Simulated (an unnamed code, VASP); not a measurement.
# TiGa3 in two plane-wave programs

Aim: how closely do two programs agree when they are given the same cell, functional and k mesh? The cell comes out of the VASP series on this material, whose earlier steps may have relaxed, scaled or displaced it; both programs get it as it stands.

Calculated with the unnamed code; plane waves, with VASP 6.6.1 beside it; relaxation of cell and atoms at PBEsol.

### Step 1. The structure

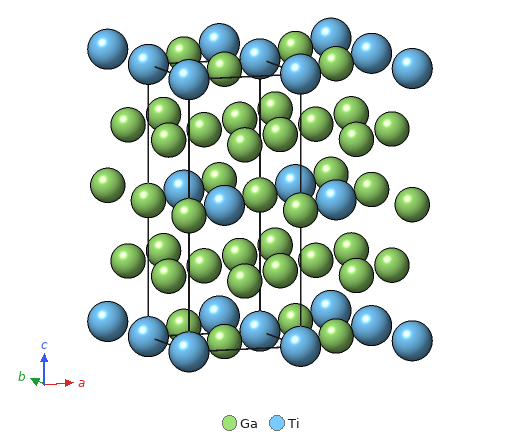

The starting structure, seen slightly off an axis (gallium green, titanium blue). 2×2×1 cells are drawn. This picture shows the conventional cell, with its axes. Some periodic images of atoms are drawn too.

As a file:

```cif
data_structure
_symmetry_space_group_name_H-M 'I4/mmm'
_symmetry_Int_Tables_number 139
_cell_length_a 3.7483
_cell_length_b 3.7483
_cell_length_c 8.6728
_cell_angle_alpha 90.000
_cell_angle_beta 90.000
_cell_angle_gamma 90.000
_cell_volume 121.85
loop_
_atom_site_label
_atom_site_type_symbol
_atom_site_symmetry_multiplicity
_atom_site_Wyckoff_symbol
_atom_site_fract_x
_atom_site_fract_y
_atom_site_fract_z
_atom_site_occupancy
Ga1 Ga 4 d 0.50000 0.00000 0.25000 1
Ga2 Ga 2 b 0.50000 0.50000 0.00000 1
Ti1 Ti 2 a 0.00000 0.00000 0.00000 1
```

### Step 2. VASP: relaxation of cell and atoms, PBEsol

The relaxed volume is the usual yardstick between codes: its relative difference is about their pressure difference at one cell divided by the bulk modulus.

Lines of VASP's logs that name or quote its potential files are left out.

INCAR reads:

```
SYSTEM = TiGa3
PREC = Accurate
ENCUT = 520
EDIFF = 1E-07
NELM = 100
ISMEAR = 1
SIGMA = 0.15
LREAL = .FALSE.
ALGO = Normal
GGA = PS
NBANDS = 31
LASPH = .TRUE.
LORBIT = 11
LWAVE = .FALSE.
LCHARG = .FALSE.
KPAR = 4
IBRION = 2
NSW = 50
ISIF = 3
EDIFFG = -0.005
```

POSCAR reads:

```
TiGa3
1.0
   -1.8741729970      1.8741729970      4.3364233351
    1.8741729970     -1.8741729970      4.3364233351
    1.8741729970      1.8741729970     -4.3364233351
Ga Ti
3 1
Direct
    0.2500000000      0.7500000000      0.5000000000
    0.7500000000      0.2500000000      0.5000000000
    0.5000000000      0.5000000000      0.0000000000
    0.0000000000      0.0000000000      0.0000000000
```

KPOINTS reads:

```
Automatic mesh
0
Gamma
18 18 18
0 0 0
```

The projector-augmented-wave data sets are Ga_d and Ti_sv (PBE family, release 64).

Run with:

```console
$ mpirun -np 4 vasp_std
```

Numbers of over 12 decimals in the logs are rounded to 6 here.

The program printed:

```text
[banner, memory and clock lines left out]
running    4 mpi-ranks, on    1 nodes
 distrk:  each k-point on    1 cores,    4 groups
 distr:  one band on    1 cores,    1 groups

 POSCAR found type information on POSCAR GaTi
 POSCAR found :  2 types and       4 ions
|                                                                             |
|               ----> ADVICE to this user running VASP <----                  |
|                                                                             |
|     You enforced a specific xc type in the INCAR file but a different       |
|     [... a line on the potential file left out ...]
|     I HOPE YOU KNOW WHAT YOU ARE DOING!                                     |
|                                                                             |

 LDA part: xc-table for (Slater+PW92), standard interpolation
 POSCAR, INCAR and KPOINTS ok, starting setup
 FFT: planning ... GRIDC
 FFT: planning ... GRID_SOFT
 FFT: planning ... GRID
 WAVECAR not read
 entering main loop
       N       E                     dE             d eps       ncg     rms          rms(c)
DAV:   1     0.404254454235E+03    0.40425E+03   -0.24738E+04 30968   0.305E+03
DAV:   2     0.282624768932E+02   -0.37599E+03   -0.36853E+03 30471   0.591E+02
DAV:   3    -0.194831348299E+02   -0.47746E+02   -0.47075E+02 37243   0.171E+02
DAV:   4    -0.220490290479E+02   -0.25659E+01   -0.25415E+01 44177   0.372E+01
DAV:   5    -0.221184626786E+02   -0.69434E-01   -0.69416E-01 39495   0.533E+00    0.111E+01
DAV:   6    -0.207661140895E+02    0.13523E+01   -0.19595E+01 36972   0.242E+01    0.549E+00
DAV:   7    -0.202158630083E+02    0.55025E+00   -0.63666E+00 37214   0.165E+01    0.290E+00
DAV:   8    -0.201373884471E+02    0.78475E-01   -0.75130E-01 31985   0.834E+00    0.752E-01
DAV:   9    -0.201287584174E+02    0.86300E-02   -0.88809E-02 39056   0.633E+00    0.274E-01
DAV:  10    -0.201292573218E+02   -0.49890E-03   -0.10950E-02 38231   0.117E+00    0.115E-01
DAV:  11    -0.201292541052E+02    0.32166E-05   -0.17514E-03 49331   0.468E-01    0.696E-02
DAV:  12    -0.201292358199E+02    0.18285E-04   -0.26711E-04 46409   0.383E-01    0.224E-02
DAV:  13    -0.201292483048E+02   -0.12485E-04   -0.13422E-04 47762   0.157E-01    0.630E-03
DAV:  14    -0.201292504234E+02   -0.21186E-05   -0.35428E-05 33822   0.141E-01    0.400E-03
DAV:  15    -0.201292500670E+02    0.35638E-06   -0.50224E-06 35274   0.948E-02    0.921E-04
DAV:  16    -0.201292502680E+02   -0.20099E-06   -0.15356E-06 45979   0.212E-02    0.127E-03
DAV:  17    -0.201292502521E+02    0.15923E-07   -0.79304E-07 29957   0.309E-02
   1 F= -.20129250E+02 E0= -.20129387E+02  d E =-.201293E+02
 curvature:   0.00 expect dE= 0.000E+00 dE for cont linesearch  0.000E+00
 trial: gam= 0.00000 g(F)=  0.252E-48 g(S)=  0.633E-04 ort = 0.000E+00 (trialstep = 0.100E+01)
 search vector abs. value=  0.633E-04
 bond charge predicted
       N       E                     dE             d eps       ncg     rms          rms(c)
DAV:   1    -0.201295894988E+02   -0.33923E-03   -0.73072E-03 33554   0.790E-01    0.115E-01
DAV:   2    -0.201293923137E+02    0.19719E-03   -0.59208E-04 32059   0.364E-01    0.652E-02
DAV:   3    -0.201293023323E+02    0.89981E-04   -0.20990E-04 37460   0.207E-01    0.267E-02
DAV:   4    -0.201292888965E+02    0.13436E-04   -0.92458E-05 36902   0.971E-02    0.749E-03
DAV:   5    -0.201292888060E+02    0.90457E-07   -0.11149E-05 33339   0.321E-02    0.325E-03
DAV:   6    -0.201292887078E+02    0.98265E-07   -0.48850E-07 38243   0.213E-02
   2 F= -.20129289E+02 E0= -.20129424E+02  d E =-.384557E-04
 trial-energy change:   -0.000038  1 .order   -0.000038   -0.000063   -0.000012
 step:   1.2068(harm=  1.2312)  dis= 0.00000  next Energy=   -20.129290 (dE=-0.397E-04)
 reached required accuracy - stopping structural energy minimisation
```

Parts of OUTCAR (step 2):

```text
ion  position               nearest neighbor table
   1  0.250  0.750  0.500-   2 2.65   2 2.65   2 2.65   2 2.65   4 2.87   3 2.87   4 2.87   3 2.87
                             4 2.87   4 2.87   3 2.87   3 2.87
   2  0.750  0.250  0.500-   1 2.65   1 2.65   1 2.65   1 2.65   4 2.87   3 2.87   4 2.87   4 2.87
                             3 2.87   3 2.87   4 2.87   3 2.87
   3  0.500  0.500  0.000-   4 2.65   4 2.65   4 2.65   4 2.65   2 2.87   1 2.87   2 2.87   2 2.87
                             1 2.87   1 2.87   2 2.87   1 2.87
   4  0.000  0.000  0.000-   3 2.65   3 2.65   3 2.65   3 2.65   2 2.87   1 2.87   2 2.87   1 2.87
                             2 2.87   2 2.87   1 2.87   1 2.87

  LATTYP: Found a body centered tetragonal cell.
 ALAT       =     3.7483459940
 C/A-ratio  =     2.3137796468

 Subroutine GETGRP returns: Found 16 space group operations
 (whereof 16 operations were pure point group operations)

The static configuration has the point symmetry D_4h.

 Found    480 irreducible k-points:

   k-points           NKPTS =    480   k-points in BZ     NKDIM =    480   number of bands    NBANDS=     31

   dimension x,y,z NGX =    40 NGY =   40 NGZ =   40
   dimension x,y,z NGXF=    80 NGYF=   80 NGZF=   80

   ENCUT  =  520.0 eV  38.22 Ry    6.18 a.u.   9.45  9.45  9.45*2*pi/ulx,y,z

   NELECT =      51.0000    total number of electrons

 k-points in reciprocal lattice and weights: Automatic mesh
   0.00000000  0.00000000  0.00000000       0.000
   0.05555556  0.00000000 -0.00000000       0.001
   0.11111111  0.00000000 -0.00000000       0.001
   0.16666667  0.00000000  0.00000000       0.001
   0.22222222  0.00000000 -0.00000000       0.001
   0.27777778  0.00000000 -0.00000000       0.001
   0.33333333  0.00000000 -0.00000000       0.001
   0.38888889  0.00000000  0.00000000       0.001
   0.44444444  0.00000000 -0.00000000       0.001
[...]
-0.44444444 -0.44444444  0.44444444       0.000
   0.50000000  0.50000000  0.50000000       0.000

 average (electrostatic) potential at core
       1 -62.0838       2 -62.0838       3 -62.0453       4 -72.6278

 E-fermi :   7.8352

 k-point     1 :       0.0000    0.0000    0.0000
  band No.  band energies     occupation
    ...
     21       3.8484      2.00000
     22       4.5820      2.00000
     23       6.5347      2.00000
     24       6.5347      2.00000
     25       6.6158      2.00000
     26       8.4748     -0.00000
     27       8.9976     -0.00000
     28      10.0274     -0.00000
     29      10.0274     -0.00000
     30      11.0617      0.00000
    ...

 k-point     2 :       0.0556    0.0000   -0.0000
  band No.  band energies     occupation
    ...
     21       3.7176      2.00000
     22       4.7322      2.00000
     23       6.2488      2.00000
     24       6.5642      2.00000
     25       6.5759      2.00000
     26       8.7442     -0.00000
     27       8.7983     -0.00000
     28       9.8584     -0.00000
     29      10.2466     -0.00000
     30      10.9422      0.00000
    ...

 k-point     3 :       0.1111    0.0000   -0.0000
  band No.  band energies     occupation
    ...
     21       3.4697      2.00000
     22       4.9650      2.00000
     23       5.7005      2.00000
     24       6.4721      2.00000
     25       6.6490      2.00000
     26       8.4357     -0.00000
     27       9.2474     -0.00000
     28       9.5589     -0.00000
     29      10.5633     -0.00000
     30      10.6248     -0.00000
    ...

  Total       -0.0052476     -0.0052476      0.0114675      0.0000000      0.0000000      0.0000000
  in kB       -0.1379678     -0.1379678      0.3014991      0.0000000      0.0000000      0.0000000
  external PRESSURE =       0.0085212 kB  Pullay stress =       0.0000000 kB

  energy-cutoff  :      520.00
  volume of cell :       60.94
      direct lattice vectors                 reciprocal lattice vectors
    -1.873630228  1.873630228  4.339771533     0.000000000  0.266861621  0.115213438
     1.873630228 -1.873630228  4.339771533     0.266861621  0.000000000  0.115213438
     1.873630228  1.873630228 -4.339771533     0.266861621  0.266861621  0.000000000

 POSITION                                       TOTAL-FORCE (eV/Angst)
 -----------------------------------------------------------------------------------
      1.87363      0.00000      2.16989        -0.000000     -0.000000      0.000000
      0.00000      1.87363      2.16989         0.000000      0.000000     -0.000000
      1.87363      1.87363      0.00000         0.000000     -0.000000      0.000000
      1.87363      1.87363      4.33977         0.000000     -0.000000      0.000000
 -----------------------------------------------------------------------------------
    total drift:                               -0.000000     -0.000000      0.000000

  FREE ENERGIE OF THE ION-ELECTRON SYSTEM (eV)
  ---------------------------------------------------
  free  energy   TOTEN  =       -20.1292887078 eV

  energy  without entropy=      -20.1296931939  energy(sigma->0) =      -20.12942354

 reached required accuracy - stopping structural energy minimisation

 total charge
# of ion       s       p       d       tot
------------------------------------------
    1        0.897   0.831   9.984  11.712
    2        0.897   0.831   9.984  11.712
    3        0.983   0.781   9.990  11.755
    4        2.151   6.109   2.026  10.286
--------------------------------------------------
tot          4.928   8.553  31.985  45.465

[... 3 further parts left out ...]
```

CONTCAR:

```
TiGa3
   1.00000000000000
    -1.8736302280095383    1.8736302280095383    4.3397715332496869
     1.8736302280095383   -1.8736302280095383    4.3397715332496869
     1.8736302280095383    1.8736302280095383   -4.3397715332496869
  Ga              Ti
     3     1
Direct
     0.2500000000000000    0.7500000000000000    0.5000000000000000
     0.7500000000000000    0.2500000000000000    0.5000000000000000
     0.5000000000000000    0.5000000000000000    1.0000000000000000
     1.0000000000000000    1.0000000000000000    1.0000000000000000
```

(Continued in part 2 of 2.)

[Lines on the potential files, build, host, timing and source positions are cut from VASP's logs without a mark.]

[Logs are printed without paths, hosts, clocks, repeated set-up lines and the standing remarks that a program may print on its own settings, such as how far it seeks lower states.]

[Hosts, paths, dates, database ids (printed as entryN), source tags and the programs' standing remarks are cut or masked in the printed files.]
